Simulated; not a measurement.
# ZrO₂: the best doping with holes

ZrO₂ (space group Pnma, No. 62); a = 7.645 Å, b = 3.425 Å and c = 5.394 Å, at 600 K. Bands from the unnamed code (PBEsol, 6 × 12 × 8 k-points) were interpolated to a fine mesh. The Boltzmann equation is solved for rigid bands with a constant relaxation time τ.

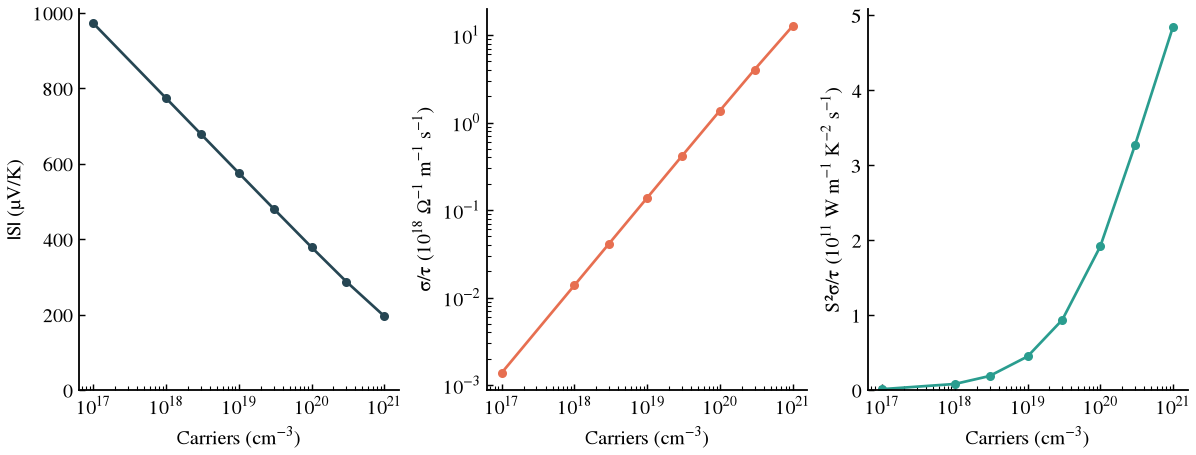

More holes conduct better but lower |S|; S²σ weighs the two. Here S²σ/τ still rises at 10²¹ cm⁻³, the heaviest doping shown, where |S| is 196 µV/K. To turn this into a power factor one needs τ, which these bands don't give: with τ = 10 fs it would be 48 µW cm⁻¹ K⁻². A crystal with so wide a gap can hardly be doped like this; the curves show what its bands alone would give. Holes in wide-gap oxides tend to be trapped, so they may not conduct in bands at all. The bands have no spin–orbit coupling, which in a crystal with Zr shifts and splits the band edges somewhat. ZrO₂ normally takes another structure (P2₁/c).

Values given without a source come from calculations.

Wall times in the study that this comes from, which may hold more runs than are used here (unnamed code, PBEsol, ZrO2, 12 atoms, k-mesh 4×6×4, cutoff 600 eV), all on 4 threads of Arm Neoverse V1, shared host:

| run | dense mesh | runs | wall time |
| --- | --- | --- | --- |
| SCF | – | 1 | 10 s |
| cell relaxation | – | 2 | 41 to 71 s each |
| SCF, dense-mesh levels and bands, from a saved state | 6×12×8 | 1 | 50 s |
| SCF and states at listed k-points, from a saved state | – | 3 | 20 to 55 s each |

Each time is that of one step. Some steps read the files of earlier runs, which need not all be listed here.
